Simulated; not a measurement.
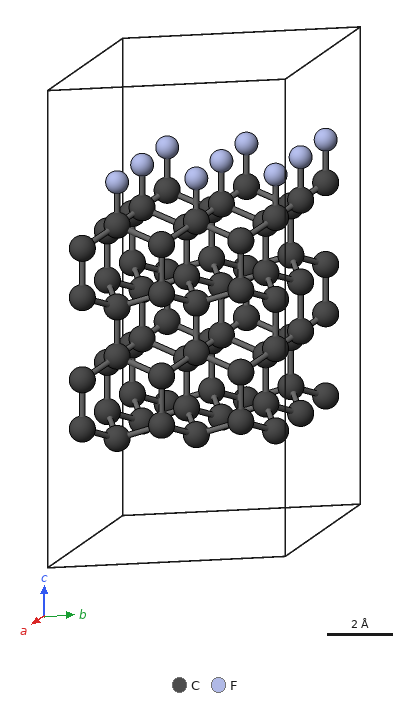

**Figure 1.** The input geometry (ball-and-stick view of the 3 × 3 repeat of the cell, with the vacuum cut short, seen slightly off an axis). An atom can appear more than once, as a periodic image. Near neighbours in the periodic cell (some may lie outside the picture): C has 3 C at 1.53 Å; C has 4 C at 1.53 to 1.56 Å; C has 3 C at 1.53 Å and 1 F at 1.36 Å; F has 1 C at 1.36 Å.

Run report: C8F, single-point calculation

System: C8F (slab, 9 atoms in the cell).
Method: DFT, PBEsol, plane waves, PAW, spin-polarised.

The structure derives from an entry of the Crystallography Open Database. Figures and captions count atoms from 1; the log counts them from 0 in places.

## Input
```yaml
crystal:
  lattice:
    - [2.4988149646, 0.0, 0.0]
    - [-1.2494074823, 2.1640372387, 0.0]
    - [0.0, 0.0, 25.7638682892]
  atoms:
    - { symbol: C, position: [0.3333333333, 0.6666666667, 0.3299194013] }
    - { symbol: C, position: [0.6666666667, 0.3333333333, 0.3502041955] }
    - { symbol: C, position: [0.6666666667, 0.3333333333, 0.4106688375] }
    - { symbol: C, position: [0.3333333333, 0.6666666667, 0.4309536318] }
    - { symbol: C, position: [0.3333333333, 0.6666666667, 0.4915167238] }
    - { symbol: C, position: [0.6666666667, 0.3333333333, 0.5117423712] }
    - { symbol: C, position: [0.6666666667, 0.3333333333, 0.5722527995] }
    - { symbol: C, position: [0.3333333333, 0.6666666667, 0.5921100502] }
    - { symbol: F, position: [0.3333333333, 0.6666666667, 0.644838582], spin: 1.0 }
basis:
  ecutwfc: 420
kpoints:
  mp_grid: { grid: [18, 18, 1] }
hamiltonian:
  xc: pbesol
scf:
  occupations: { method: methfessel_paxton, width: 0.15 }
output:
  forces: true
  eigenvalues: true
magnetization:
  spin_polarized: true
efield:
  axis: 3
  dipole_correction: true
  ramp_width: 0.04
accuracy: high
```

Launched with:
```bash
dft run input.yaml --threads 2 --pin off --max-ram 5120MiB --backend cpu --events-out ev --progress --plain --runs-dir out
```

## Output
```
Engine: dft, x86_64-unknown-linux-gnu
Pseudopotentials: kind: paw
Pseudopotential: C, paw, valence charge 4, recommended cutoff 420 eV (normal), C.paw
Pseudopotential: F, paw, valence charge 7, recommended cutoff 420 eV (normal), F.paw
Functional definition: PBEsol
  exchange = pbesol_x
  correlation = pbesol_c
Crystal: 9 atoms, lattice volume = 139.319 Å³
Basis set: ecut = 420 eV, 2697 PW (Γ), exchange–correlation on 40×40×400 points (8 copies of the dense FFT grid, shifted against one another)
Bands: 29, of which v1, the nominal top of the filled ones, is band 20 counted from 1 (19 counted from 0)
Symmetry: 6 space group operations
k-points: 37 of 324 (time reversal used)
Non-local potential: C, projectors of the file, l = 0: 2, l = 1: 2, l = 2: 1
Non-local potential: F, projectors of the file, l = 0: 2, l = 1: 2, l = 2: 1
PAW form: soft (Blöchl's): semilocal exchange-correlation on the pseudo side does not see the compensation charge
PAW frozen core: C, regenerated for the run's functional, and the local potential with it (the file was generated under x = pbe(κ = 0.804, μ = 0.2195149727645171), c = pbe(β = 0.06672455060314922))
PAW frozen core: F, regenerated for the run's functional, and the local potential with it (the file was generated under x = pbe(κ = 0.804, μ = 0.2195149727645171), c = pbe(β = 0.06672455060314922))
PAW one-centre angular grid: C, 110 points (default); XC on 64 Gauss nodes
PAW one-centre angular grid: F, 110 points (default); XC on 64 Gauss nodes
Initial density: superposition of atomic densities (neutral atoms: chi_scale 0, normalization atom)
Starting moments: Σ|m| = 1 μB on 1 of 9 sites
Initial wavefunctions: pseudopotential atomic-orbital guess
Functional: x = pbesol(κ = 0.804, μ = 0.12345679012345678), c = pbesol(β = 0.046)
SCF iter   1: F=—  HF=-2771.892384 eV  |F-HF|=—  |Δ(HF+E_count)|=         —  Δρ=5.60e-2 (↑4.69e-2 ↓5.60e-2)  dr2=6.74e0  dr2_m=1.10e0  M=0.008 μB ∫|m|=0.165 μB  β_m=0.30  ethr=3.10e-3  p=0.000 e·Å  D=1.23e-7 V/Å  ΔV_dip=-0.00 eV  dr2_dipole=2.68e-3  V_vac-E_F(+/−)=8.37/8.37 eV  ⟨swp⟩=7.7  Hψ=13176  notcnv=0  defer=2
efield: sawtooth ramp at fractional position 0.9674 (placed from the atoms, in the widest stretch of the axis that holds none; the zero of the levels goes with the place), width 0.0400; the density the first Hamiltonian is built on has a dipole p = 0.000 e·Å; the dipole correction subtracts the counter field D = 1.23e-7 V/Å, which shifts the + side's vacuum level by -0.00 eV against the − side's; the planar-averaged density in the ramp window peaks in size at 4.9e-7 e/Å³
preconditioner: auto → LDOS  [metal: Δε(μ)=0.006 eV  Ē_g=17.172 eV  σ=0.150 eV  W_gap=0.03  n_scr=18 (ndim 8)  ℏωp=19.6 eV  f_vac=0.572  D(μ)=7.50/eV (n_scr^D=78)]
spin=Collinear: LDOS preconditioning applied to the charge; magnetization (m = ρ↑ − ρ↓) channel mixes plain (no charge-response kernel on spin).
SCF iter   2: F=—  HF=-2770.702548 eV  |F-HF|=—  |Δ(HF+E_count)|=    1.19e0  S|Δr|=    0.00e0  Δρ=3.63e-2 (↑3.39e-2 ↓3.63e-2)  dr2=2.95e0  dr2_m=5.87e-1  M=0.018 μB ∫|m|=0.138 μB  β_m=0.30  ethr=3.10e-3  p=0.017 e·Å  D=2.18e-2 V/Å  ΔV_dip=-0.56 eV  dr2_dipole=1.26e-2  V_vac-E_F(+/−)=7.60/8.16 eV  ⟨swp⟩=2.9  Hψ=4638  notcnv=0  defer=226  κ⁻¹=1.0e0(r=1)
SCF iter   3: F=—  HF=-2769.938948 eV  |F-HF|=—  |Δ(HF+E_count)|=   7.64e-1  S|Δr|=    0.00e0  Δρ=1.86e-2 (↑1.86e-2 ↓1.64e-2)  dr2=4.18e-1  dr2_m=3.12e-1  M=0.042 μB ∫|m|=0.134 μB  β_m=0.30  ethr=3.10e-3  p=0.038 e·Å  D=4.93e-2 V/Å  ΔV_dip=-1.27 eV  dr2_dipole=3.78e-2  V_vac-E_F(+/−)=6.45/7.72 eV  ⟨swp⟩=3.2  Hψ=4246  notcnv=0  defer=223  κ⁻¹=3.2e-2(r=2)
SCF iter   4: F=—  HF=-2769.944067 eV  |F-HF|=—  |Δ(HF+E_count)|=   5.12e-3  S|Δr|=    0.00e0  Δρ=1.26e-2 (↑1.26e-2 ↓1.21e-2)  dr2=2.47e-1  dr2_m=1.70e-1  M=0.102 μB ∫|m|=0.172 μB  β_m=0.30  ethr=1.07e-3  p=0.031 e·Å  D=3.98e-2 V/Å  ΔV_dip=-1.03 eV  dr2_dipole=3.22e-2  V_vac-E_F(+/−)=6.46/7.48 eV  ⟨swp⟩=2.2  Hψ=3886  notcnv=0  defer=221  κ⁻¹=2.8e-3(r=3)
SCF iter   5: F=—  HF=-2769.965615 eV  |F-HF|=—  |Δ(HF+E_count)|=   2.15e-2  S|Δr|=    0.00e0  Δρ=1.06e-2 (↑8.68e-3 ↓1.06e-2)  dr2=1.55e-1  dr2_m=1.09e-1  M=0.243 μB ∫|m|=0.295 μB  β_m=0.30  ethr=6.34e-4  p=0.008 e·Å  D=1.10e-2 V/Å  ΔV_dip=-0.28 eV  dr2_dipole=1.68e-2  V_vac-E_F(+/−)=6.73/7.01 eV  ⟨swp⟩=3.0  Hψ=3641  notcnv=0  defer=216  κ⁻¹=4.3e-4(r=4)
SCF iter   6: F=—  HF=-2769.993722 eV  |F-HF|=—  |Δ(HF+E_count)|=   2.81e-2  S|Δr|=    0.00e0  Δρ=1.18e-2 (↑9.69e-3 ↓1.18e-2)  dr2=1.15e-1  dr2_m=1.40e-1  M=0.555 μB ∫|m|=0.593 μB  β_m=0.30  ethr=3.97e-4  p=0.000 e·Å  D=2.37e-4 V/Å  ΔV_dip=-0.01 eV  dr2_dipole=1.43e-2  V_vac-E_F(+/−)=6.67/6.67 eV  ⟨swp⟩=1.6  Hψ=2082  notcnv=0  defer=215  κ⁻¹=2.8e-4(r=5)
SCF iter   7: F=—  HF=-2770.062075 eV  |F-HF|=—  |Δ(HF+E_count)|=   6.84e-2  S|Δr|=    0.00e0  Δρ=1.62e-2 (↑1.36e-2 ↓1.62e-2)  dr2=8.88e-2  dr2_m=2.77e-1  M=0.974 μB ∫|m|=1.002 μB  β_m=0.30  ethr=2.94e-4  p=-0.011 e·Å  D=-1.48e-2 V/Å  ΔV_dip=0.38 eV  dr2_dipole=1.43e-2  V_vac-E_F(+/−)=6.50/6.12 eV  ⟨swp⟩=2.3  Hψ=2722  notcnv=0  defer=221
Mixer restart at iter 7: flushing history
spin-set hold released at iteration 7 (site moments contracting): the magnetisation degrees of freedom join the quasi-Newton model from the next iteration; the mixer history was flushed
SCF iter   8: F=—  HF=-2770.210949 eV  |F-HF|=—  |Δ(HF+E_count)|=   1.49e-1  S|Δr|=    0.00e0  Δρ=1.30e-2 (↑1.04e-2 ↓1.30e-2)  dr2=8.69e-2  dr2_m=1.70e-1  M=1.008 μB ∫|m|=1.030 μB  β_m=0.62  ethr=2.28e-4  p=-0.015 e·Å  D=-1.91e-2 V/Å  ΔV_dip=0.49 eV  dr2_dipole=1.49e-2  V_vac-E_F(+/−)=6.56/6.06 eV  ⟨swp⟩=1.9  Hψ=2650  notcnv=0  defer=222
density mixer auto → msr1: a metal under ldos (density of states about μ 0.54 of a free-electron gas's, 18 screened modes)
SCF iter   9: F=—  HF=-2770.402960 eV  |F-HF|=—  |Δ(HF+E_count)|=   1.92e-1  S|Δr|=    0.00e0  Δρ=2.18e-3 (↑2.18e-3 ↓1.57e-3)  dr2=2.53e-2  dr2_m=3.14e-3  M=1.000 μB ∫|m|=1.024 μB  β_m=0.72  ethr=2.23e-4  p=-0.033 e·Å  D=-4.28e-2 V/Å  ΔV_dip=1.10 eV  dr2_dipole=4.11e-3  V_vac-E_F(+/−)=6.56/5.46 eV  ⟨swp⟩=3.3  Hψ=4544  notcnv=0  defer=229
SCF iter  10: F=—  HF=-2770.411670 eV  |F-HF|=—  |Δ(HF+E_count)|=   8.71e-3  S|Δr|=    0.00e0  Δρ=1.76e-3 (↑1.76e-3 ↓1.50e-3)  dr2=5.21e-2  dr2_m=5.30e-4  M=1.000 μB ∫|m|=1.018 μB  β_m=0.52  ethr=6.50e-5  p=-0.063 e·Å  D=-8.20e-2 V/Å  ΔV_dip=2.11 eV  dr2_dipole=2.09e-3  V_vac-E_F(+/−)=7.03/4.92 eV  ⟨swp⟩=3.6  Hψ=4991  notcnv=0  defer=233
SCF iter  11: F=—  HF=-2770.400681 eV  |F-HF|=—  |Δ(HF+E_count)|=   1.10e-2  S|Δr|=    0.00e0  Δρ=5.82e-4 (↑5.82e-4 ↓5.58e-4)  dr2=2.30e-3  dr2_m=2.32e-4  M=1.000 μB ∫|m|=1.019 μB  β_m=0.59  ethr=6.50e-5  p=-0.055 e·Å  D=-7.13e-2 V/Å  ΔV_dip=1.84 eV  dr2_dipole=2.34e-4  V_vac-E_F(+/−)=6.94/5.10 eV  ⟨swp⟩=2.3  Hψ=2912  notcnv=0  defer=234
SCF iter  12: F=—  HF=-2770.400627 eV  |F-HF|=—  |Δ(HF+E_count)|=   5.42e-5  S|Δr|=    0.00e0  Δρ=2.35e-4 (↑2.35e-4 ↓1.61e-4)  dr2=1.74e-4  dr2_m=2.79e-5  M=1.000 μB ∫|m|=1.021 μB  β_m=0.56  ethr=5.90e-6  p=-0.051 e·Å  D=-6.62e-2 V/Å  ΔV_dip=1.71 eV  dr2_dipole=8.49e-7  V_vac-E_F(+/−)=6.86/5.15 eV  ⟨swp⟩=2.4  Hψ=3405  notcnv=0  defer=230
SCF iter  13: F=—  HF=-2770.400647 eV  |F-HF|=—  |Δ(HF+E_count)|=   2.03e-5  S|Δr|=    0.00e0  Δρ=8.03e-5 (↑8.03e-5 ↓6.17e-5)  dr2=1.31e-5  dr2_m=5.12e-6  M=1.000 μB ∫|m|=1.022 μB  β_m=0.54  ethr=4.46e-7  p=-0.051 e·Å  D=-6.62e-2 V/Å  ΔV_dip=1.71 eV  dr2_dipole=2.66e-6  V_vac-E_F(+/−)=6.85/5.14 eV  ⟨swp⟩=2.7  Hψ=3967  notcnv=0  defer=231
SCF iter  14: F=—  HF=-2770.400657 eV  |F-HF|=—  |Δ(HF+E_count)|=   1.02e-5  S|Δr|=    0.00e0  Δρ=3.99e-5 (↑3.99e-5 ↓3.69e-5)  dr2=4.08e-6  dr2_m=1.40e-6  M=1.000 μB ∫|m|=1.022 μB  β_m=0.54  ethr=3.35e-8  p=-0.052 e·Å  D=-6.70e-2 V/Å  ΔV_dip=1.73 eV  dr2_dipole=1.18e-6  V_vac-E_F(+/−)=6.87/5.14 eV  ⟨swp⟩=2.4  Hψ=3705  notcnv=0  defer=231
SCF iter  15: F=—  HF=-2770.400658 eV  |F-HF|=—  |Δ(HF+E_count)|=   1.34e-6  S|Δr|=    0.00e0  Δρ=2.61e-5 (↑1.62e-5 ↓2.61e-5)  dr2=3.35e-6  dr2_m=3.27e-7  M=1.000 μB ∫|m|=1.022 μB  β_m=0.44  ethr=1.05e-8  p=-0.051 e·Å  D=-6.66e-2 V/Å  ΔV_dip=1.72 eV  dr2_dipole=6.29e-8  V_vac-E_F(+/−)=6.86/5.14 eV  ⟨swp⟩=2.5  Hψ=3547  notcnv=0  defer=231
SCF iter  16: F=—  HF=-2770.400658 eV  |F-HF|=—  |Δ(HF+E_count)|=   6.50e-7  S|Δr|=    0.00e0  Δρ=8.93e-6 (↑6.26e-6 ↓8.93e-6)  dr2=1.08e-7  dr2_m=5.39e-8  M=1.000 μB ∫|m|=1.022 μB  β_m=0.50  ethr=8.60e-9  p=-0.051 e·Å  D=-6.66e-2 V/Å  ΔV_dip=1.72 eV  dr2_dipole=1.75e-11  V_vac-E_F(+/−)=6.86/5.14 eV  ⟨swp⟩=2.4  Hψ=2865  notcnv=0  defer=231
SCF iter  17: F=—  HF=-2770.400658 eV  |F-HF|=—  |Δ(HF+E_count)|=   1.63e-7  S|Δr|=    0.00e0  Δρ=3.41e-6 (↑3.22e-6 ↓3.41e-6)  dr2=1.32e-8  dr2_m=1.02e-8  M=1.000 μB ∫|m|=1.022 μB  β_m=0.53  ethr=2.56e-10  p=-0.051 e·Å  D=-6.66e-2 V/Å  ΔV_dip=1.72 eV  dr2_dipole=1.63e-12  V_vac-E_F(+/−)=6.86/5.14 eV  ⟨swp⟩=18.2  Hψ=15033  notcnv=0
SCF iter  18: F=—  HF=-2770.400658 eV  |F-HF|=—  |Δ(HF+E_count)|=   1.25e-7  S|Δr|=    0.00e0  Δρ=1.36e-6 (↑1.30e-6 ↓1.36e-6)  dr2=1.57e-9  dr2_m=1.58e-9  M=1.000 μB ∫|m|=1.022 μB  β_m=0.59  ethr=3.39e-11  p=-0.051 e·Å  D=-6.66e-2 V/Å  ΔV_dip=1.72 eV  dr2_dipole=8.84e-12  V_vac-E_F(+/−)=6.86/5.14 eV  ⟨swp⟩=7.4  Hψ=8079  notcnv=0
SCF iter  19: F=-2770.400658 eV  HF=-2770.400658 eV  |F-HF|=1.30e-10  |Δ(HF+E_count)|=   5.87e-8  S|Δr|=    0.00e0  Δρ=4.54e-7 (↑4.54e-7 ↓4.16e-7)  dr2=3.25e-10  dr2_m=1.84e-10  M=1.000 μB ∫|m|=1.022 μB  ethr=4.01e-12  p=-0.051 e·Å  D=-6.66e-2 V/Å  ΔV_dip=1.72 eV  dr2_dipole=1.74e-11  V_vac-E_F(+/−)=6.86/5.14 eV  ⟨swp⟩=6.7  Hψ=7057  notcnv=0
SCF 1 converged in 19 iterations: F = -2770.400658 eV  dr2 = 3.25e-10
  greatest PAW one-centre occupation: 0.934 electrons in one spin orbital (limit 2), on the F atom at site 8 (counted from 0), in its partial waves of l = 0
```

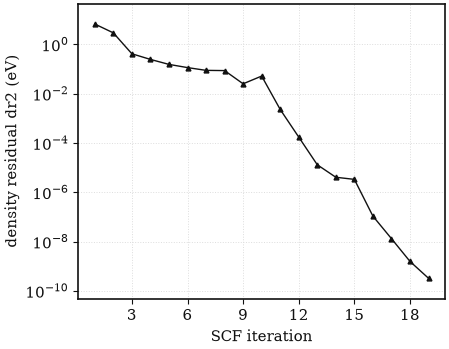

**Figure 2.** Convergence of the self-consistent field: density residual dr2 against the SCF iteration. The residual comes down, with one marked jump up, by a factor of about 2, at step 10.

```
this state was not tested for a lower state beside it, because cold or Methfessel-Paxton smearing, or corrected tetrahedra, fill the levels in a way that the test cannot read (fill_not_monotonic; see scf.lower_state_search)
SCF converged after 19 iterations
Magnetization: 1.0000 μB (20.0000 up, 19.0000 down)
Absolute magnetization: 1.0229 μB (∫|ρ↑−ρ↓|, with the PAW one-centre terms)
Spin contamination: 0.0032 ħ² per cell (⟨S²⟩ above its minimum at these occupations)
Per-site moments (μB) at R_I (Å): [(0.3737099688462375, 0.6329536534470116), (-0.0017321763354686446, 0.6329536534470116), (0.06274585672135682, 0.6329536538089785), (0.003924877850555505, 0.6329536538089785), (0.01020624560074844, 0.6327398376786723), (0.0008276437088073008, 0.6327398376786723), (0.0022384428315357077, 0.6314205402441285), (3.3912153091800674e-5, 0.5603775162059638), (0.0007094254148770451, 0.5603775162059638)]
Free energy (F): -2770.400658 eV
Harris-Foulkes:  -2770.400658 eV  (|F-HF|=1.30e-10)
Internal energy: -2770.400660 eV  (E = F + TS)
E sigma→0 (E₀):  -2770.400659 eV
Entropy (-TS):   0.000002 eV (0.000 meV/atom)
Fermi energy:    1.095009 eV
Step filling:    the computed levels leave a gap of 0.8119 eV = 5.4 smearing widths at the electron count; against every level under it full and every level over it empty, smearing changes F+E_penalty+E_count by +1.24e-4 meV and its σ→0 estimate by -3.79e-4 meV
Dipole field:    D = -0.066617 V/Å  (p = -0.051290 e·Å, saw-weighted, corrected)
Work function:   Φ+ = 6.8586 eV   Φ− = 5.1422 eV
Levels:          The Fermi level and band energies are counted from a zero that moves with the ramp; work functions are not
--- Per-component energies (eV) ---
  E_band       = -339.145798
  E_kinetic    = 939.587480
  E_local      = -43230.248525  (includes V_loc(G=0)·N_el)
  E_nonlocal   = 288.157035
  E_hartree    = 21181.629626
  E_xc         = -463.651018
  E_vxc        = -580.642881  (∫ρ·V_xc dr)
  E_paw        = -956.043499  (= ΣΔE_a)
  E_vpaw       = -119.715007  (= ΣTr[D̂ρ^β])
  E_aug_tail   = 0.002062  (compensation charges beyond the density's cutoff)
  E_efield     = 0.001708  (sawtooth field / dipole correction)
  E_vefield    = 0.455772  (∫n·V_field dr)
  E_ewald      = 19469.953223
  E_core_change = 0.211247  (= ΣΔE_core)
  E_smearing   = 0.000002  (= −TS)
  E_closure    = -0.000000  (closes the sum)
  Σ components = -2770.400658   (vs F -2770.400658, Δ=0.00e0)
--- Forces (eV/Å), atoms counted from 1 ---
  atom   1  C      0.00000000    -0.00000000     3.26788632
  atom   2  C      0.00000000     0.00000000    -3.74698295
  atom   3  C      0.00000000     0.00000000     0.68075686
  atom   4  C      0.00000000    -0.00000000    -0.19498262
  atom   5  C     -0.00000000    -0.00000000    -0.00751770
  atom   6  C      0.00000000     0.00000000     0.00140286
  atom   7  C      0.00000000     0.00000000     0.00461456
  atom   8  C      0.00000000    -0.00000000    -0.01636927
  atom   9  F     -0.00000000     0.00000000     0.01117267
  max |Σ_I F_I| component: 1.93e-5 eV/Å
--- Band table (eV; the first three rows and the last of 74) ---
  k-point 0 ↑: bands = ["-25.4113", "-20.9325", "-19.6964", "-17.8713", "-16.1016", "-11.5915", "-8.8976", "-6.3329", "-3.3795", "-3.3795", "-3.1383", "-2.1299", "-2.1299", "-1.1569", "-1.1569", "-0.0432", "-0.0432", "0.2460", "0.5334", "0.5334", "5.2977", "5.8257", "6.1014", "6.1014", "7.0011", "7.4323", "7.4323", "7.6537", "7.9061"]
  k-point 1 ↑: bands = ["-25.3791", "-20.8561", "-19.6221", "-17.8004", "-16.0344", "-11.5267", "-8.8485", "-6.3089", "-3.6519", "-3.4542", "-3.0805", "-2.5064", "-2.2844", "-1.5062", "-1.2987", "-0.4227", "-0.1750", "0.1769", "0.3424", "0.3970", "5.4195", "5.8866", "6.1678", "6.3221", "7.1008", "7.3871", "7.6655", "7.8245", "8.0219"]
  k-point 2 ↑: bands = ["-25.2854", "-20.6272", "-19.3997", "-17.5882", "-15.8329", "-11.3348", "-8.7058", "-6.2501", "-4.3250", "-3.6766", "-3.4758", "-3.1174", "-2.6867", "-2.3546", "-1.6700", "-1.2719", "-0.5824", "-0.5205", "0.0462", "0.3043", "5.6224", "6.0528", "6.3382", "6.9042", "7.1767", "7.4029", "8.1840", "8.2926", "8.3722"]
  k-point 36 ↓: bands = ["-24.0719", "-13.8042", "-13.7377", "-13.0457", "-12.1297", "-11.1038", "-10.8976", "-10.4341", "-9.5915", "-9.5075", "-9.4053", "-8.1885", "-6.8205", "-6.7733", "-6.2498", "-4.8882", "-4.5039", "-3.9036", "-2.9854", "2.3730", "5.0886", "8.1922", "8.3205", "9.1775", "10.9027", "11.2694", "11.6964", "13.1524", "13.1925"]
```

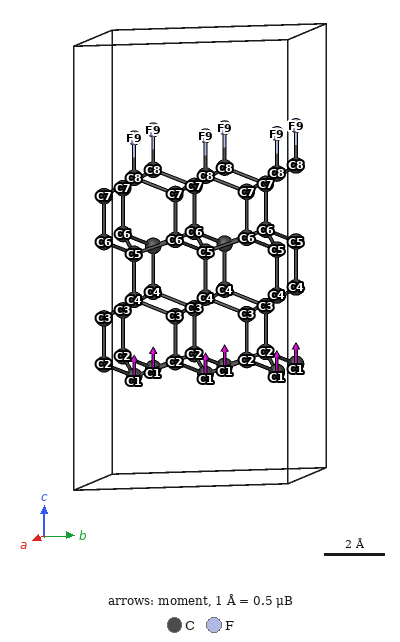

**Figure 3.** Magnetic moments of the sites as pink arrows (ball-and-stick view of the 2 × 3 repeat of the cell, with the vacuum cut short, seen slightly off an axis; atoms are numbered from 1 in the order of the input); small moments hardly show. The run is collinear, so the axis drawn is arbitrary. Site moments: C1 (0.37 μB); C3 (0.06 μB). They are counted near the atoms and needn't add up to the moment of the cell.

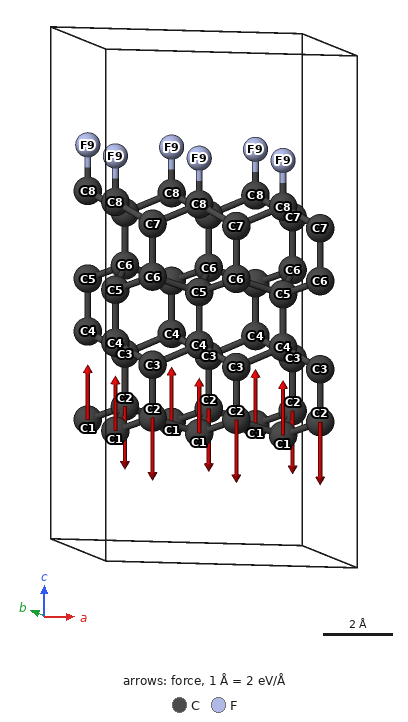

**Figure 4.** Forces on the atoms as red arrows (ball-and-stick view of the 3 × 2 repeat of the cell, with the vacuum cut short, seen slightly off an axis; atoms are numbered from 1 in the order of the input); the smallest are left out. The largest act on C2 (3.75 eV/Å); C1 (3.27 eV/Å). The geometry is not a stationary point of this energy.

## Results in brief

- outcome: converged
- electrons treated: 39
- free energy: −2770.4007 eV
- Fermi energy: 1.095 eV
- gap on the k-point mesh: 0.81 eV
- net moment of the cell: 1.00 μB
- integrated absolute moment: 1.02 μB
- largest force (length of the vector): 3.747 eV/Å
- hardware: 2 threads of AMD EPYC (Zen 3), 189 GiB of memory available, shared host
- wall time: 81 s (CPU time 2.4 min)
- peak memory: 0.55 GiB

Settings chosen away from the usual ones: scf.occupations.method set to methfessel_paxton (from gaussian); scf.occupations.width set to 0.15 (from 0.05); accuracy set to high; kpoints.mp_grid.grid set to [18, 18, 1] (from [12, 12, 1]). The program warns: the state was not tested for a lower one.
